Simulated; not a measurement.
# H4O3STi: a spread of methods and bases, part 2 of 2

Gaussian basis; the settings change from run to run. Earlier steps stand in the parts before.

## (7) PBE/STO-3G

This run has charge +1, multiplicity 2, coordinates scaled by 0.92, a point charge of 2.00 e beside it.

Input file in.yaml:

```yaml
crystal:
  periodic: [false, false, false]
  atoms:
    - {symbol: O, position_ang: [-0.186883, 1.203631, -1.165186]}
    - {symbol: Ti, position_ang: [0.223897, 0.044265, -0.066669]}
    - {symbol: O, position_ang: [1.849895, -0.199863, -0.017890]}
    - {symbol: O, position_ang: [-0.571003, -1.352558, -0.400633]}
    - {symbol: S, position_ang: [-0.328558, 0.676737, 1.887409]}
    - {symbol: H, position_ang: [-0.791962, 1.204890, -1.806234]}
    - {symbol: H, position_ang: [2.333129, -0.935530, 0.030539]}
    - {symbol: H, position_ang: [-1.086863, -1.901727, 0.055334]}
    - {symbol: H, position_ang: [-1.360325, 1.217559, 1.467598]}
basis:
  gaussian: {orbitals: STO-3G, point_charges: [{charge: 2.00, position_ang: [5.946, -0.966, 0.079]}]}
total_charge: 1
magnetization: {spin_polarized: true, initial_magnetization: 1}
hamiltonian: {xc: {name: PBE}}
output: {forces: true}
```

The run is started by

```console
$ dft run in.yaml --threads 4 --pin off --events-out ev --progress --plain --max-ram 10444MiB
```

The program printed (excerpt; [...] marks lines left out):

```text
Functional definition: PBE
  name "PBE"
  cite "Perdew, Burke & Ernzerhof, Phys. Rev. Lett. 77, 3865 (1996) doi:10.1103/PhysRevLett.77.3865"
  parent pbe
[...]
614 factors; integrals over basis functions are off by at most 2.4e-4 eV
[...]
mean field -39688.89565325 eV, -1458.5400131573 hartree, gradient 1.2e-5 eV, S^2 0.752532; 6 other end points of the search recorded, 0 dependent functions left out
[...]
reference -39688.89567909 eV, -1458.5400141069 hartree; 33, 32 occupied and 13, 14 virtual orbitals, 614 factors
Total energy: -39688.89567909 eV, -1458.5400141069 hartree
Atom 0 at    -0.186883     1.203631    -1.165186 Å, force     5.278423     3.543265     3.346434 eV/Å
Atom 1 at     0.223897     0.044265    -0.066669 Å, force    -0.412598     0.895993    -0.078880 eV/Å
Atom 2 at     1.849895    -0.199863    -0.017890 Å, force     1.276746     6.980475    -0.325292 eV/Å
Atom 3 at    -0.571003    -1.352558    -0.400633 Å, force     2.719103     1.636209    -4.806004 eV/Å
Atom 4 at    -0.328558     0.676737     1.887409 Å, force     3.475067    -1.018555     6.632936 eV/Å
Atom 5 at    -0.791962     1.204890    -1.806234 Å, force    -7.068652     0.989859    -7.930100 eV/Å
Atom 6 at     2.333129    -0.935530     0.030539 Å, force     5.707270    -8.352824     0.534329 eV/Å
Atom 7 at    -1.086863    -1.901727     0.055334 Å, force    -6.420559    -7.419044     4.368360 eV/Å
Atom 8 at    -1.360325     1.217559     1.467598 Å, force    -5.279686     2.735124    -1.707648 eV/Å
Dipole moment:    -0.821386    -0.190272     0.112931 e Å
```

Wall time 2.5 s (4 threads of Arm Neoverse V1, shared host); peak memory 0.46 GiB.

Largest force 10.740 eV/Å, ⟨S²⟩ 0.753.

## (8) wB97X/def2-TZVPP

Set apart from the defaults: unrestricted orbitals, high accuracy, the search for lower states set to off.

Input file in.yaml:

```yaml
crystal:
  periodic: [false, false, false]
  atoms:
    - {symbol: O, position_ang: [-0.203133, 1.308294, -1.266506]}
    - {symbol: Ti, position_ang: [0.243366, 0.048114, -0.072466]}
    - {symbol: O, position_ang: [2.010755, -0.217242, -0.019445]}
    - {symbol: O, position_ang: [-0.620655, -1.470172, -0.435471]}
    - {symbol: S, position_ang: [-0.357128, 0.735583, 2.051531]}
    - {symbol: H, position_ang: [-0.860828, 1.309663, -1.963298]}
    - {symbol: H, position_ang: [2.536010, -1.016881, 0.033194]}
    - {symbol: H, position_ang: [-1.181373, -2.067095, 0.060146]}
    - {symbol: H, position_ang: [-1.478614, 1.323434, 1.595215]}
basis:
  gaussian: {orbitals: def2-TZVPP}
magnetization: {spin_polarized: true, initial_magnetization: 0}
hamiltonian: {xc: {name: wB97X}}
accuracy: high
scf: {lower_state_search: off}
output: {forces: true}
```

Launched as before.

The program printed (excerpt; [...] marks lines left out):

```text
Functional definition: wB97X
  name "wB97X"
  cite "Chai & Head-Gordon, J. Chem. Phys. 128, 084106 (2008) doi:10.1063/1.2834918"
  cite "Becke, J. Chem. Phys. 107, 8554 (1997) doi:10.1063/1.475007"
[...]
  # The coefficients of nought are those of the uniform gas.
[...]
      + exact_x_lr(omega)
[...]
      + integral(e_c_pw_opposite_spin*poly(b97_u_opposite, 1, cos1, cos2, cos3, cos4))
[...]
4458 factors; integrals over basis functions are off by at most 2.4e-8 eV
531 factors; integrals over basis functions are off by at most 2.1e-9 eV
[...]
mean field -40163.98833108 eV, -1475.9993470382 hartree, gradient 2.9e-8 eV, S^2 0.000000; 0 other end points of the search recorded, 0 dependent functions left out
[...]
reference -40163.98832671 eV, -1475.9993468776 hartree; 33, 33 occupied and 222, 222 virtual orbitals, 4458 factors
Total energy: -40163.98832671 eV, -1475.9993468776 hartree
Atom 0 at    -0.203133     1.308294    -1.266506 Å, force    -0.113955     0.016434    -0.159111 eV/Å
Atom 1 at     0.243366     0.048114    -0.072466 Å, force    -0.003484     0.020646     0.090694 eV/Å
Atom 2 at     2.010755    -0.217242    -0.019445 Å, force     0.125052    -0.150072    -0.014691 eV/Å
Atom 3 at    -0.620655    -1.470172    -0.435471 Å, force    -0.111567    -0.124882     0.064643 eV/Å
Atom 4 at    -0.357128     0.735583     2.051531 Å, force    -0.138366     0.085388    -0.058736 eV/Å
Atom 5 at    -0.860828     1.309663    -1.963298 Å, force     0.103176     0.022498     0.096038 eV/Å
Atom 6 at     2.536010    -1.016881     0.033194 Å, force    -0.058058     0.127880    -0.007912 eV/Å
Atom 7 at    -1.181373    -2.067095     0.060146 Å, force     0.080194     0.068299    -0.085014 eV/Å
Atom 8 at    -1.478614     1.323434     1.595215 Å, force     0.117008    -0.066192     0.074090 eV/Å
Dipole moment:    -0.292844    -0.472770    -0.311613 e Å
Checks for a lower state left out: stability, starts, cluster_reference, orbital_swaps, neighbouring_geometries, increment
```

Wall time 70 s (4 threads of Arm Neoverse V1, shared host); peak memory 2.2 GiB.

Largest force 0.196 eV/Å, dipole 3.06 D, ⟨S²⟩ 0.000.

## (9) RPBE/ANO-RCC-VTZP

This run has D3(BJ) with three-body dispersion.

Edit in.yaml of step 8 so:

```diff
@@ -13,7 +13,4 @@
 basis:
-  gaussian: {orbitals: def2-TZVPP}
-magnetization: {spin_polarized: true, initial_magnetization: 0}
-hamiltonian: {xc: {name: wB97X}}
-accuracy: high
-scf: {lower_state_search: off}
+  gaussian: {orbitals: ANO-RCC-VTZP}
+hamiltonian: {xc: {name: RPBE}, dispersion: d3bjatm}
 output: {forces: true}
```

The command is unchanged.

The program printed (excerpt; [...] marks lines left out):

```text
Functional definition: RPBE
  name "RPBE"
  cite "Hammer, Hansen & Nørskov, Phys. Rev. B 59, 7413 (1999) doi:10.1103/PhysRevB.59.7413"
  cite "Perdew, Burke & Ernzerhof, Phys. Rev. Lett. 77, 3865 (1996) doi:10.1103/PhysRevLett.77.3865"
[...]
1723 factors; their error is unknown
[...]
mean field -40317.48774862 eV, -1481.6403465872 hartree, gradient 1.5e-5 eV, S^2 0.000000; 0 other end points of the search recorded, 0 dependent functions left out
[...]
reference -40317.48782490 eV, -1481.6403493905 hartree; 33, 33 occupied and 206, 206 virtual orbitals, 1723 factors
Total energy: -40318.89197074 eV, -1481.6919507980 hartree
Relativity: scalar
Atom 0 at    -0.203133     1.308294    -1.266506 Å, force     0.166115     0.566824    -0.190677 eV/Å
Atom 1 at     0.243366     0.048114    -0.072466 Å, force    -0.279475     0.104804     0.509092 eV/Å
Atom 2 at     2.010755    -0.217242    -0.019445 Å, force     0.556554     0.310670    -0.010075 eV/Å
Atom 3 at    -0.620655    -1.470172    -0.435471 Å, force    -0.099316    -0.371082    -0.394075 eV/Å
Atom 4 at    -0.357128     0.735583     2.051531 Å, force     0.199813    -0.071415     0.226261 eV/Å
Atom 5 at    -0.860828     1.309663    -1.963298 Å, force    -0.302273    -0.032338    -0.286916 eV/Å
Atom 6 at     2.536010    -1.016881     0.033194 Å, force     0.193526    -0.371782     0.028282 eV/Å
Atom 7 at    -1.181373    -2.067095     0.060146 Å, force    -0.235849    -0.232635     0.235779 eV/Å
Atom 8 at    -1.478614     1.323434     1.595215 Å, force    -0.199094     0.096954    -0.117672 eV/Å
Dipole moment:    -0.267488    -0.448716    -0.278741 e Å
```

Run time: 9 s. Hardware: 4 threads of Arm Neoverse V1, shared host; peak memory 0.52 GiB.

Largest force 0.637 eV/Å, dipole 2.84 D.

## (10) revPBE/aug-pcseg-2

Edit in.yaml of step 9 so:

```diff
@@ -13,4 +13,3 @@
 basis:
-  gaussian: {orbitals: ANO-RCC-VTZP}
-hamiltonian: {xc: {name: RPBE}, dispersion: d3bjatm}
-output: {forces: true}
+  gaussian: {orbitals: aug-pcseg-2}
+hamiltonian: {xc: {name: revPBE}}
```

Launched as before.

The program printed:

```text
Functional definition: revPBE
  name "revPBE"
  cite "Zhang & Yang, Phys. Rev. Lett. 80, 890 (1998) doi:10.1103/PhysRevLett.80.890"
  cite "Perdew, Burke & Ernzerhof, Phys. Rev. Lett. 77, 3865 (1996) doi:10.1103/PhysRevLett.77.3865"
  parameter kappa = 1.245
  parameter beta = 0.06672455060314922
  exchange = pbe_x(kappa = kappa, mu = beta*pi^2/3)
  correlation = pbe_c(beta = beta)
1648 factors; their error is unknown
mean field evaluation 1: about -40140.4665 eV, gradient 1.1e2 eV
mean field evaluation 2: about -39831.1496 eV, gradient 3.9e2 eV
mean field evaluation 4: about -40115.0039 eV, gradient 1.6e2 eV
mean field evaluation 8: about -40160.3879 eV, gradient 4.2e0 eV
mean field evaluation 16: about -40160.3768 eV, gradient 1.0e-2 eV
mean field -40160.37683225 eV, -1475.8666269040 hartree, gradient 7.3e-5 eV, S^2 0.000000; 0 other end points of the search recorded, 0 dependent functions left out
reference -40160.37692512 eV, -1475.8666303170 hartree; 33, 33 occupied and 328, 328 virtual orbitals, 1648 factors
Total energy: -40160.37692512 eV, -1475.8666303170 hartree
```

Wall time 7 s (4 threads of Arm Neoverse V1, shared host); peak memory 0.69 GiB.

## (11) All runs side by side

```
              level  charge  multiplicity               geometry  functions  energy (eV)     time
 r2SCAN0/cc-pVTZ-DK       1             2                relaxed        248   -40302.713     24 s
  CAM-B3LYP/pcseg-2       0             1                 shaken        236   -40165.759    5.5 s
      RPA/def2-SVPD       0             1                relaxed        162   -40103.946      3 s
wB97X-V/aug-cc-pVDZ       1             2  relaxed, point charge        191   -40146.320  2.5 min
       PBE0/cc-pVTZ       0             1                relaxed        248   -40150.288    4.3 s
         PBE/STO-3G       1             2   scaled, point charge         46   -39688.896    2.5 s
   wB97X/def2-TZVPP       0             1                relaxed        255   -40163.988     70 s
  RPBE/ANO-RCC-VTZP       0             1                relaxed        239   -40318.892      9 s
 revPBE/aug-pcseg-2       0             1                relaxed        361   -40160.377      7 s
```

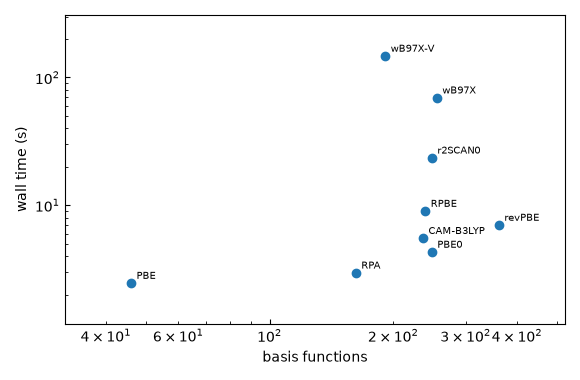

Wall time against the number of basis functions (shared host).

## (12) What came out

What follows sums up all 2 parts.

```
                                         quantity                         value
                                             runs                             9
                                         quickest             PBE/STO-3G, 2.5 s
                                          slowest  wB97X-V/aug-cc-pVDZ, 2.5 min
spread of total energies, same state and geometry                      214.9 eV
                  dipole, same state and geometry                2.84 to 3.06 D
```

What this shows: wB97X-V/aug-cc-pVDZ took 60 times as long as PBE/STO-3G. The jobs differ in tasks and options as well as level. The totals spread over 215 eV; they can't be compared across methods or bases. Some of these runs are scalar-relativistic and others not, which shifts the totals of all-electron atoms past neon by eV; core potentials, where a basis has them, take the core out of the total altogether. At the PBE0-D4/def2-TZVP geometry and in the same state, runs without warnings or point charges leave forces up to 0.64 eV/Å (RPBE/ANO-RCC-VTZP).
